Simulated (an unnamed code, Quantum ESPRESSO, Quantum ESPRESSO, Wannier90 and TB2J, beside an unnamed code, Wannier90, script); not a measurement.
# AlNi3: exchange couplings from Wannier functions

Aim: the exchange couplings of AlNi3 from a Wannier model by TB2J, checked against a sum over the plane-wave states themselves.

Method: PBE, plane waves, collinear spins, in Quantum ESPRESSO, Wannier90 and TB2J, beside the unnamed code.

## (1) Set-up

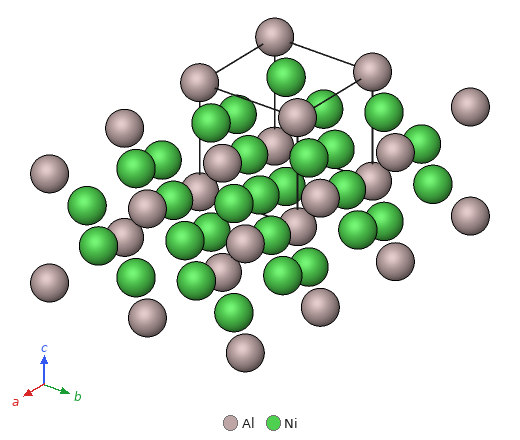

The cell as given, from a free direction (aluminium light grey, nickel green). 3×2×1 cells are drawn. Some periodic images of atoms are drawn too.

The cell is taken from the Materials Project. The cell comes from a database of computed structures and need not be a phase that has been made.

## (2) The magnetic state

Isotropic couplings come from the two spin channels of a collinear state, so this run has no spin–orbit coupling. It also sets the energy scale for the windows.

Starting order: signs ++− on the magnetic atoms.

Contents of scf.in:

```
&control
  calculation = 'scf', prefix = 'w', outdir = './tmp', pseudo_dir = './pseudo'
/
&system
  ibrav = 0, nat = 4, ntyp = 3
  ecutwfc = 74
  occupations = 'smearing', smearing = 'fd', degauss = 0.003675
  nbnd = 46
  nspin = 2
  starting_magnetization(2) = 0.083
  starting_magnetization(3) = -0.083
/
&electrons
  conv_thr = 1e-09, mixing_beta = 0.4, mixing_mode = 'plain', electron_maxstep = 100
/
CELL_PARAMETERS angstrom
 3.52305473 0.00000000 0.00000000
 0.00000000 3.52305473 0.00000000
 0.00000000 0.00000000 3.52305473
ATOMIC_SPECIES
 Al 1.0 Al.upf
 Ni1 1.0 Ni.upf
 Ni2 1.0 Ni.upf
ATOMIC_POSITIONS crystal
 Al 0.00000000 0.00000000 0.00000000
 Ni1 0.00000000 0.50000000 0.50000000
 Ni1 0.50000000 0.00000000 0.50000000
 Ni2 0.50000000 0.50000000 0.00000000
K_POINTS automatic
 5 5 5 0 0 0
```

Launch:

```sh
$ OMP_NUM_THREADS=1 mpirun -n 2 pw.x -nk 2 -in scf.in > scf.out
```

Log:

```text
[excerpt: banner, timings and solver notes left out]
Program PWSCF v.7.5 starts
     bravais-lattice index     =            0
     lattice parameter (alat)  =       6.6576  a.u.
     unit-cell volume          =     295.0902 (a.u.)^3
     number of atoms/cell      =            4
     number of atomic types    =            3
     number of electrons       =        57.00
     number of Kohn-Sham states=           46
     kinetic-energy cutoff     =      74.0000  Ry
     charge density cutoff     =     296.0000  Ry
     scf convergence threshold =      1.0E-09
     mixing beta               =       0.4000
     number of iterations used =            8  plain     mixing
     Exchange-correlation= PBE
                           (   1   4   3   4   0   0   0)
     celldm(1)=   6.657609  celldm(2)=   0.000000  celldm(3)=   0.000000
     celldm(4)=   0.000000  celldm(5)=   0.000000  celldm(6)=   0.000000
     crystal axes: (cart. coord. in units of alat)
               a(1) = (   1.000000   0.000000   0.000000 )
               a(2) = (   0.000000   1.000000   0.000000 )
               a(3) = (   0.000000   0.000000   1.000000 )
     reciprocal axes: (cart. coord. in units 2 pi/alat)
               b(1) = (  1.000000  0.000000  0.000000 )
               b(2) = (  0.000000  1.000000  0.000000 )
               b(3) = (  0.000000  0.000000  1.000000 )
     PseudoPot. # 1 for Al read from file:
     ./pseudo/Al.upf
     Pseudo is Norm-conserving + core correction, Zval =  3.0
     Generated using ONCVPSP code by D. R. Hamann
     PseudoPot. # 2 for Ni read from file:
     ./pseudo/Ni.upf
     Pseudo is Norm-conserving + core correction, Zval = 18.0
     Generated using ONCVPSP code by D. R. Hamann
     PseudoPot. # 3 for Ni read from file:
     ./pseudo/Ni.upf
     Pseudo is Norm-conserving + core correction, Zval = 18.0
     Generated using ONCVPSP code by D. R. Hamann
     atomic species   valence    mass     pseudopotential
     Al                3.00     1.00000     Al( 1.00)
     Ni1              18.00     1.00000     Ni( 1.00)
     Ni2              18.00     1.00000     Ni( 1.00)
     Starting magnetic structure
     atomic species   magnetization
     Al              0.000
     Ni1             0.083
     Ni2            -0.083
[... cut ...]
   -86.2810 -86.2740 -86.2713 -46.6902 -46.6390 -46.6378 -46.6352 -46.6271
   -46.5927 -46.5763 -46.5347 -46.4852  10.0507  11.8559  11.9977  13.5491
    13.6486  14.2255  14.2282  14.4438  14.7653  15.1924  15.4430  15.5935
    15.7242  15.8412  15.9101  16.2898  16.4121  17.9381  18.6744  23.3676
    25.0509  25.3766  26.1536  27.7175  28.6905  29.3829  30.1518  31.3775
    33.8226  36.0797  37.1497  38.7056  39.5867  41.4753
          k = 0.2000 0.4000 0.2000 (  3174 PWs)   bands (ev):
   -86.2846 -86.2740 -86.2682 -46.6783 -46.6643 -46.6624 -46.6221 -46.6040
   -46.5943 -46.5902 -46.5085 -46.4978   9.2715  11.3780  12.9527  13.6041
    13.7111  14.0848  14.1707  14.6267  14.6786  14.7942  15.6087  15.7171
    15.8081  15.8885  16.0927  16.4650  16.8079  19.1235  19.2746  21.8395
    21.9692  25.8554  27.3402  27.8102  28.4661  30.1593  31.6942  32.2610
    33.8118  35.5817  36.3112  37.9592  38.9536  39.5670
          k = 0.4000 0.4000 0.2000 (  3177 PWs)   bands (ev):
   -86.2804 -86.2747 -86.2719 -46.6910 -46.6711 -46.6668 -46.6224 -46.6009
   -46.5995 -46.5767 -46.5123 -46.4862  10.3436  12.0048  12.2043  13.4296
    13.8730  14.1461  14.2994  14.5377  14.8121  14.8692  15.3609  15.6986
    15.7079  15.9307  16.0302  16.4462  16.6216  17.7258  18.3521  21.3764
    23.0909  23.2681  25.6428  28.5706  31.4240  31.7538  32.1098  34.0960
    34.4655  36.5647  37.4178  38.7864  38.8359  40.4770
     the Fermi energy is    16.7408 ev
!    total energy              =   -1011.41794335 Ry
     estimated scf accuracy    <          1.5E-10 Ry
     smearing contrib. (-TS)   =      -0.00191046 Ry
     internal energy E=F+TS    =   -1011.41603288 Ry
     The total energy is F=E-TS. E is the sum of the following terms:
     one-electron contribution =    -598.34696719 Ry
     hartree contribution      =     334.38770815 Ry
     xc contribution           =    -130.93694952 Ry
     ewald contribution        =    -616.51982432 Ry
     total magnetization       =     0.59 Bohr mag/cell
     absolute magnetization    =     0.79 Bohr mag/cell
     convergence has been achieved in  17 iterations
     XML data file, charge density, pseudopotentials, collected wavefunctions
     Called by init_run:
     Called by electrons:
     Called by c_bands:
     Called by *egterg:
     Called by h_psi:
                                        0.00s GPU  (    1025 calls)
     General routines
     Parallel routines
=------------------------------------------------------------------------------=
   JOB DONE.
=------------------------------------------------------------------------------=
=------------------------------------------------------------------------------=
   JOB DONE.
=------------------------------------------------------------------------------=
```

Elapsed: 69 s, on 2 MPI ranks of Arm Neoverse V1, shared host; 2.3 min of CPU time.

Numbers from this step:

```
Fermi energy           : 16.74 eV
magnetization          : 0.59 μB
absolute magnetization : 0.79 μB
```

Spin moment in the sphere by atom:

```csv
atom,spin moment in the sphere (μB)
Al1,-0.019
Ni2,0.225
Ni3,0.225
Ni4,0.225
```

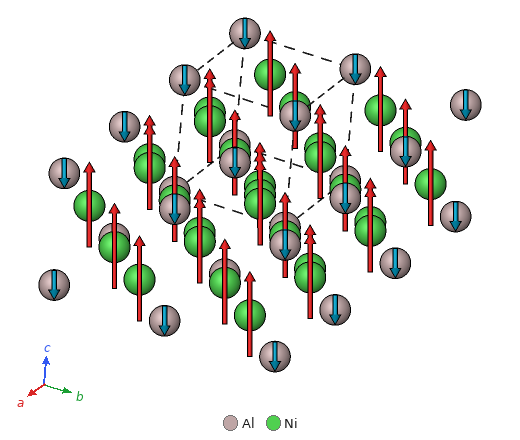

Spin moment in the sphere as arrows, the longest 0.225 μB. Up and down stand for the sign. Arrows give size and sign along the axis of quantisation, drawn up and down the page. Each arrow also spans its atom, so small moments look longer than they are. The two directions have two colours. 3×2×1 cells are drawn. Some periodic images of atoms are drawn too.

The largest moment ends at 0.23 μB, far under the largest typed one.

## (3) Non-self-consistent run

This interface needs every point of a uniform mesh, without symmetry, and many empty states for the outer window.

Contents of nscf.in:

```
&control
  calculation = 'nscf', prefix = 'w', outdir = './tmp', pseudo_dir = './pseudo', verbosity = 'low'
/
&system
  ibrav = 0, nat = 4, ntyp = 3
  ecutwfc = 74
  occupations = 'smearing', smearing = 'fd', degauss = 0.003675
  nbnd = 76
  nspin = 2
  starting_magnetization(2) = 0.083
  starting_magnetization(3) = -0.083
  nosym = .true., noinv = .true.
/
&electrons
  conv_thr = 1e-09, mixing_beta = 0.4, mixing_mode = 'plain', electron_maxstep = 100, diago_full_acc = .true.
/
CELL_PARAMETERS angstrom
 3.52305473 0.00000000 0.00000000
 0.00000000 3.52305473 0.00000000
 0.00000000 0.00000000 3.52305473
ATOMIC_SPECIES
 Al 1.0 Al.upf
 Ni1 1.0 Ni.upf
 Ni2 1.0 Ni.upf
ATOMIC_POSITIONS crystal
 Al 0.00000000 0.00000000 0.00000000
 Ni1 0.00000000 0.50000000 0.50000000
 Ni1 0.50000000 0.00000000 0.50000000
 Ni2 0.50000000 0.50000000 0.00000000
K_POINTS crystal
27
 0.0000000000 0.0000000000 0.0000000000 0.03703704
 0.0000000000 0.0000000000 0.3333333333 0.03703704
 0.0000000000 0.0000000000 0.6666666667 0.03703704
 ... (the rest of the uniform mesh)
```

Launch:

```sh
$ OMP_NUM_THREADS=1 mpirun -n 2 pw.x -nk 2 -in nscf.in > nscf.out
```

Log:

```text
[excerpt: banner, timings and solver notes left out]
[banner, memory and clock lines left out]
     bravais-lattice index     =            0
     lattice parameter (alat)  =       6.6576  a.u.
     unit-cell volume          =     295.0902 (a.u.)^3
     number of atoms/cell      =            4
     number of atomic types    =            3
     number of electrons       =        57.00
     number of Kohn-Sham states=           76
     kinetic-energy cutoff     =      74.0000  Ry
     charge density cutoff     =     296.0000  Ry
[...]
36.2180  36.5263  36.8829  36.8829  38.9971  39.7216  39.7216  41.0803
    41.0803  45.1748  45.6961  45.6961  47.4242  47.4242  48.6226  48.8831
    50.3825  51.0566  51.7132  51.7132  54.3469  54.3469  55.5852  55.5852
    58.6633  60.5865  60.5865  62.1961  62.1961  63.3917  63.6740  64.5241
    64.5241  66.9721  66.9721  67.0946
     the Fermi energy is    16.9268 ev
     (compare with:    16.7408 eV, computed in scf)
     XML data file, pseudopotentials, collected wavefunctions
                                        0.00s GPU  (     961 calls)
                                        0.00s GPU  (     961 calls)
```

The job ended after 86 s (2 MPI ranks).

## (4) The interface to Wannier90, spin up

Overlaps and projections are written for Wannier90; the same call with spin_component = 'down' serves the other channel.

Contents of pw2wan.in:

```
&inputpp
  outdir = './tmp', prefix = 'w', seedname = 'w_up'
  write_mmn = .true., write_amn = .true., spin_component = 'up'
/
```

Launch:

```sh
$ OMP_NUM_THREADS=1 mpirun -n 2 pw2wannier90.x -in pw2wan.in > pw2wannier90_up.out
```

Log:

```text
[excerpt: banner, timings and solver notes left out]
[banner, memory and clock lines left out]
     Reading nscf_save data
     ./tmp/w.save/
     IMPORTANT: XC functional enforced from input :
     Exchange-correlation= PBE
                           (   1   4   3   4   0   0   0)
     Any further DFT definition will be discarded
     Please, verify this is what you really want
     Reading collected, re-writing distributed wavefunctions
      Spin CASE ( up )
  Wannier mode is: standalone
  -----------------
  *** Reading nnkp
  -----------------
[...]
[... cut ...]
    0.500000    0.500000    0.000000  2  4  1    1.000000
    0.500000    0.500000    0.000000  2  5  1    1.000000
  Reading data about k-point neighbours
  All neighbours are found
  Opening pp-files
  *** Compute  A projections
  Number of local k points =       54
  AMN calculated
  ---------------
  *** Compute  M
  ---------------
  Number of local k points =       54
  MMN calculated
  *** Orbital terms are not computed
  *** SHC terms are not computed
  ----------------
  *** Write bands
  ----------------
  *** Plot info is not printed
  *** Parity info is not printed
  ------------
  *** Stop pp
  ------------
     Internal routines:
     Internal routines:
```

The job ended after 18 s (2 MPI ranks; 37 s of CPU time).

## (5) Another try

This run tests a mistake that is easy to make.

Contents of w_up.win:

```
num_wann = 31
num_bands = 64
exclude_bands = 1-12
dis_win_max = 17.74
dis_froz_max = 16.74
dis_num_iter = 200
dis_conv_tol = 1e-7
dis_mix_ratio = 0.8
num_iter = 0
conv_tol = 1e-6
conv_window = 4
num_print_cycles = 50
guiding_centres = true
write_hr = true
write_xyz = true
begin projections
f=0.000000,0.000000,0.000000:s;p
f=0.000000,0.500000,0.500000:s;p;d
f=0.500000,0.000000,0.500000:s;p;d
f=0.500000,0.500000,0.000000:s;p;d
end projections
begin unit_cell_cart
ang
 3.52305473 0.00000000 0.00000000
 0.00000000 3.52305473 0.00000000
 0.00000000 0.00000000 3.52305473
end unit_cell_cart
begin atoms_frac
Al 0.00000000 0.00000000 0.00000000
Ni 0.00000000 0.50000000 0.50000000
Ni 0.50000000 0.00000000 0.50000000
Ni 0.50000000 0.50000000 0.00000000
end atoms_frac
mp_grid = 3 3 3
begin kpoints
 0.0000000000 0.0000000000 0.0000000000
 0.0000000000 0.0000000000 0.3333333333
 0.0000000000 0.0000000000 0.6666666667
 ... (the rest of the uniform mesh)
end kpoints
```

Launch:

```sh
$ OMP_NUM_THREADS=1 wannier90.x w_up > wannier90_bad.out
```

Log:

```text
[excerpt: banners, tables of k-points and intermediate centres left out]
                                    SYSTEM
                                    ------
                              Lattice Vectors (Ang)
                    a_1     3.523055   0.000000   0.000000
                    a_2     0.000000   3.523055   0.000000
                    a_3     0.000000   0.000000   3.523055
                   Unit Cell Volume:      43.72785  (Ang^3)
                        Reciprocal-Space Vectors (Ang^-1)
                    b_1     1.783448   0.000000   0.000000
[...]
*------------------------------- DISENTANGLE --------------------------------*
 +----------------------------------------------------------------------------+
 |                              Energy  Windows                               |
 |                              ---------------                               |
 |                   Outer:    6.56706  to   17.74000  (eV)                   |
 |                   Inner:    6.56706  to   16.74000  (eV)                   |
 +----------------------------------------------------------------------------+
 Error at k-point    1 ndimwin 19 num_wann 31
 Exiting.......
 dis_windows: Energy window contains fewer states than number of target WFs
 (rank: 0)
```

The run ended with an error.

The program's message: “dis_windows: Energy window contains fewer states than number of target WFs”

The fault put into the input: an outer window too narrow for the functions.

The subspace is picked from the outer window, which must hold at least as many states as functions at every k-point. Its top has to go up.

## (6) Wannier90, spin up

The subspace is chosen for smoothness across the zone with the frozen states kept; with no localisation steps the functions are the projections of the trial orbitals on that subspace.

w_up.win, as its differences from that of step 5:

```diff
@@ -3,4 +3,4 @@
 exclude_bands = 1-12
-dis_win_max = 17.74
-dis_froz_max = 16.74
+dis_win_max = 66.35
+dis_froz_max = 18.74
 dis_num_iter = 200
```

Launch:

```sh
$ OMP_NUM_THREADS=1 mpirun -n 2 wannier90.x w_up > wannier90_up.out
```

Log:

```text
[excerpt: banners, tables of k-points and intermediate centres left out]
                                    SYSTEM
                                    ------
                              Lattice Vectors (Ang)
                    a_1     3.523055   0.000000   0.000000
                    a_2     0.000000   3.523055   0.000000
                    a_3     0.000000   0.000000   3.523055
                   Unit Cell Volume:      43.72785  (Ang^3)
                        Reciprocal-Space Vectors (Ang^-1)
                    b_1     1.783448   0.000000   0.000000
[...]
 All done: wannier90 exiting
```

This step gave:

```yaml
gauge_invariant_spread: 16.06 Å²
diagonal_spread: 0 Å²
off_diagonal_spread: 13.11 Å²
total_spread: 29.17 Å²
```

Interpolated by postw90 (geninterp) along a path through the zone, the model misses the run's bands near the Fermi energy by 56 meV r.m.s. (340 meV at most).

(Continued in part 2 of 2.)

[Logs and program files are shortened in this print: banners, set-up blocks, solver, clock and traceback lines can be left out without a mark of their own.]

[Logs are printed without paths, hosts, clocks, repeated set-up lines and the standing remarks that a program may print on its own settings, such as how far it seeks lower states.]

[Hosts, paths, dates, database ids (printed as entryN), source tags and the programs' standing remarks are cut or masked in the printed files.]

[Where a cell is said to come from a database of computed structures, the database is the Materials Project.]

[Lattice constants of own cells that a recipe calls measured were typed without a cited source.]
